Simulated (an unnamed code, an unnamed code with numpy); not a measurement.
# RbBr: gap against pressure, fitted and tested on a withheld row

The database entry behind the starting cell differs from later determinations by our own check (about 0.5 % short), so it need not match the best structure at ambient conditions.

System: RbBr, 1 Rb and 1 Br in the cell, space group Fm-3m. Cell as run: a = 4.847, b = 4.847, c = 4.847 Å, angles 60.0, 60.0, 60.0°, 2 atoms. From the study “RbBr: band edges against volume”.

Method: DFT LDA, scalar-relativistic, plane waves, PAW (unnamed code). Settings shared by all rows: cutoff 420 eV, 6×6×6 k-mesh, Gaussian occupations. A parabola through the 4 points from -1.6 to 0.4 GPa with the conduction minimum at Γ gives a gap of 4.16 eV and a slope of 145 meV/GPa at zero pressure. Semilocal functionals usually give gaps that are too small, and light masses that are too light along with them. Spin–orbit coupling is left out, which can shift and split bands of the heavier elements.

The table, with one value held back:

| pressure (GPa) | gap (eV) |
| --- | --- |
| -1.8 | 3.8162 |
| -1.55 | 3.8806 |
| -0.84 | 4.0237 |
| -0.36 | 4.1034 |
| 0.44 | 4.2194 |
| 1.8 | ? |

Choose a law, fit it, and give the withheld gap (pressure = 1.8 GPa).

**Law.** While the same band edges bound the gap, it moves smoothly with the deformation; a parabola in x, the pressure holds the slope and its change. In symbols, E_g = c0 + c1 x + c2 x², with gap in eV.

**Fit.** Least squares on 5 rows gives c0 = 4.16089, c1 = 0.142506 and c2 = -0.026296.

```
pressure (GPa)  computed      fit  computed − fit
          -1.8    3.8162  3.81918        -0.00298
         -1.55    3.8806  3.87683         0.00377
         -0.84    4.0237  4.02263         0.00107
         -0.36    4.1034  4.10618        -0.00278
          0.44    4.2194  4.21850         0.00090
```

The slope at x = 0 is 0.143 eV per GPa.

**Prediction.** At pressure = 1.8 GPa the law predicts 4.33220 eV. The computed value is 4.3830 eV, 0.05080 above the prediction (1.2 % of it). The row lies beyond the fitted rows, so this is an extrapolation. The miss is 20 times the rms residual of the fit, 0.00256.

So the prediction fails: the law follows the fitted rows but not this one.

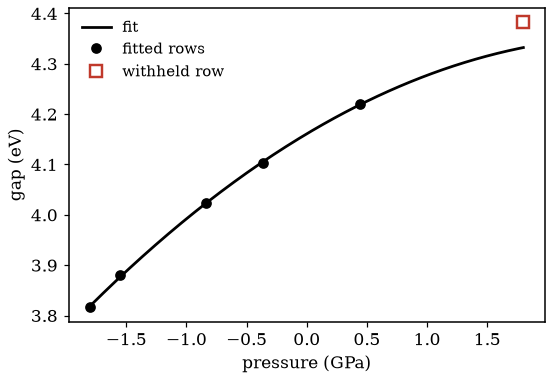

The rows, the fitted law and the withheld row.

Wall times in the study that this comes from, which may hold more runs than are used here (unnamed code, LDA, RbBr, 2 atoms, cutoff 420 eV), all on 4 threads of Intel Xeon Platinum 8488C (Sapphire Rapids), shared host:

| run | k-mesh | dense mesh | runs | wall time |
| --- | --- | --- | --- | --- |
| SCF | 4×4×4 | – | 1 | 2.3 s |
| SCF | 6×6×6 | – | 7 | 0.35 to 0.55 s each |
| SCF, dense-mesh levels and bands, from a saved state | 6×6×6 | 12×12×12 | 6 | 0.94 to 1.1 s each |
| SCF and states at listed k-points, from a saved state | 6×6×6 | – | 6 | 1.3 to 1.6 s each |

[Launcher and loader lines and one remark on files are left out of these logs.]

[Logs are printed without paths, hosts, clocks, repeated set-up lines and the standing remarks that a program may print on its own settings, such as how far it seeks lower states.]

[Hosts, paths, dates, database ids (printed as entryN), source tags and the programs' standing remarks are cut or masked in the printed files.]
